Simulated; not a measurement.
# Neighbours in Mn₃ZnC, shell by shell

Mn₃ZnC (space group Pm3̄m, No. 221), with a = 3.815 Å. The picture shows the structure after relaxing cell and atoms with PBEsol.

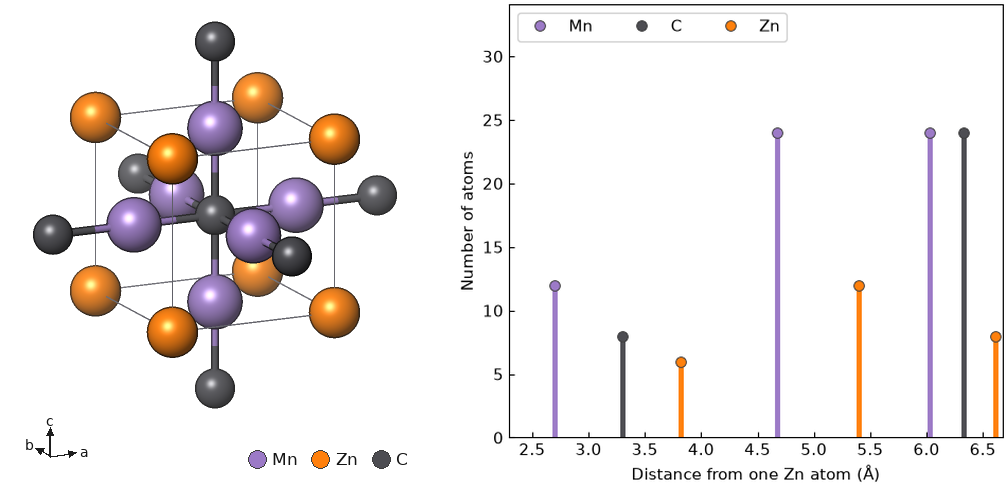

Counting outward from one Zn, the atoms come in shells: 12 Mn at 2.70 Å, 8 C at 3.30 Å, 6 Zn at 3.81 Å and 24 Mn at 4.67 Å. These are the distances at which a pair distribution function of the crystal peaks. The nearest other Zn atoms lie 3.81 Å away, 1.41 times as far as the first shell.

| distance (Å) | element | atoms |
| --- | --- | --- |
| 2.697 | Mn | 12 |
| 3.304 | C | 8 |
| 3.815 | Zn | 6 |
| 4.672 | Mn | 24 |
| 5.395 | Zn | 12 |
| 6.032 | Mn | 24 |
| 6.326 | C | 24 |
| 6.607 | Zn | 8 |

Cost of the run (cell relaxation, PBEsol, spin-polarised, Mn3ZnC, 5 atoms, k-mesh 8×8×8, cutoff 1306.1 eV): 70 s of wall time on 4 threads of Arm Neoverse V1, shared host.
